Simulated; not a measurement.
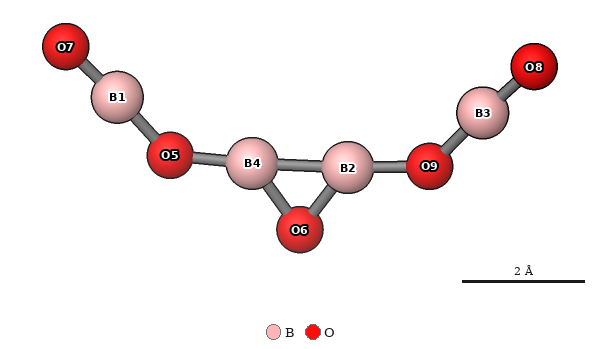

Fig. 1: The structure as given in the input (ball-and-stick view, seen at a tilt; atoms are numbered from 1 in the order of the input).

## Single-point calculation of B4O5

- system: B4O5
- method: RKS r2SCAN-D4/def2-TZVP

The geometry comes from this level: PBE-D4/def2-SVP.

The input:
```yaml
crystal:
  periodic: [false, false, false]
  atoms:
    - {symbol: B, position_ang: [-2.576892, -1.638463, -0.279600]}
    - {symbol: B, position_ang: [0.965550, 0.111340, 0.055962]}
    - {symbol: B, position_ang: [1.877620, 2.404056, 0.321186]}
    - {symbol: B, position_ang: [-0.200934, -0.947716, -0.101415]}
    - {symbol: O, position_ang: [-1.254096, -1.791812, -0.233022]}
    - {symbol: O, position_ang: [1.160047, -1.268272, -0.067755]}
    - {symbol: O, position_ang: [-3.793396, -1.564495, -0.329758]}
    - {symbol: O, position_ang: [1.915535, 3.617374, 0.440635]}
    - {symbol: O, position_ang: [1.906557, 1.077989, 0.193749]}
basis:
  gaussian: {orbitals: def2-TZVP, initial_orbitals: start.molden}
hamiltonian: {xc: r2scan, dispersion: d4}
scf: {omitted_lower_state_checks: [starts]}
output: {orbitals: {seedname: orbitals}}
```

Run as:
```bash
dft run in.yaml --threads 4 --pin off --events-out ev --progress --plain --max-ram 4787MiB
```

The program's output:
```
Functional definition: r2SCAN
  name "r2SCAN"
  cite "Furness, Kaplan, Ning, Perdew & Sun, J. Phys. Chem. Lett. 11, 8208 (2020) doi:10.1021/acs.jpclett.0c02405"
  cite "Furness, Kaplan, Ning, Perdew & Sun, J. Phys. Chem. Lett. 11, 9248 (2020) doi:10.1021/acs.jpclett.0c03077"
  parent r2scan
  parameter k0 = 0.174
  parameter k1 = 0.065
  parameter a1 = 4.9479
  exchange = r2scan_x(k0 = k0, k1 = k1, a1 = a1)
  correlation = r2scan_c
these checks for a lower state are left out or cut short: starts
1431 factors; their error is unknown
mean field evaluation 1: about -12946.2754 eV, gradient 6.1e0 eV
mean field evaluation 2: about -12946.3219 eV, gradient 5.7e-2 eV
mean field evaluation 4: about -12946.3194 eV, gradient 1.6e-4 eV
mean field -12946.31944017 eV, -475.7684640957 hartree, gradient 1.1e-5 eV, S^2 0.000000; 0 other end points of the search recorded, 0 dependent functions left out
reference -12946.31945785 eV, -475.7684647456 hartree; 30, 30 occupied and 249, 249 virtual orbitals, 1431 factors
Total energy: -12946.37206093 eV, -475.7703978731 hartree
Checks for a lower state left out: starts
```

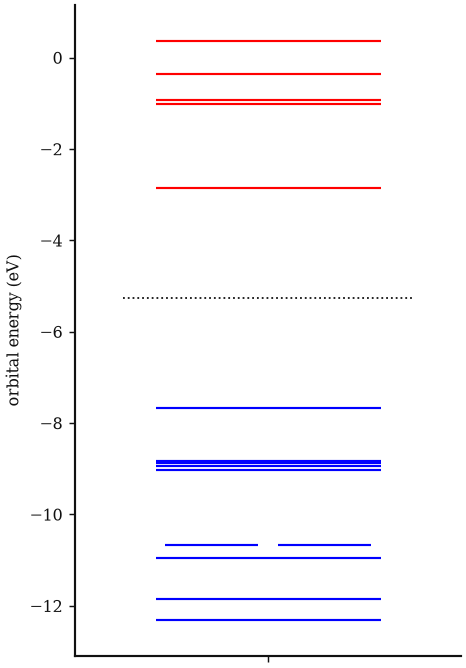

Fig. 2: Orbital energies near the frontier; the dotted line parts filled from empty levels, and levels within 0.02 eV of each other stand side by side. Highest filled −7.67 eV, lowest empty −2.85 eV, 4.82 eV apart.

Summary:

- outcome: converged
- total energy: −12946.3721 eV
- mean-field energy: −12946.3195 eV
- dispersion energy: −0.0526 eV
- SCF solution under orbital rotations: stable
- HOMO: −7.67 eV
- LUMO: −2.85 eV
- hardware: 4 threads of Arm Neoverse V1, 23 GiB of memory available, shared host
- wall time: 4.9 s (CPU time 18 s)
- peak memory: 0.51 GiB
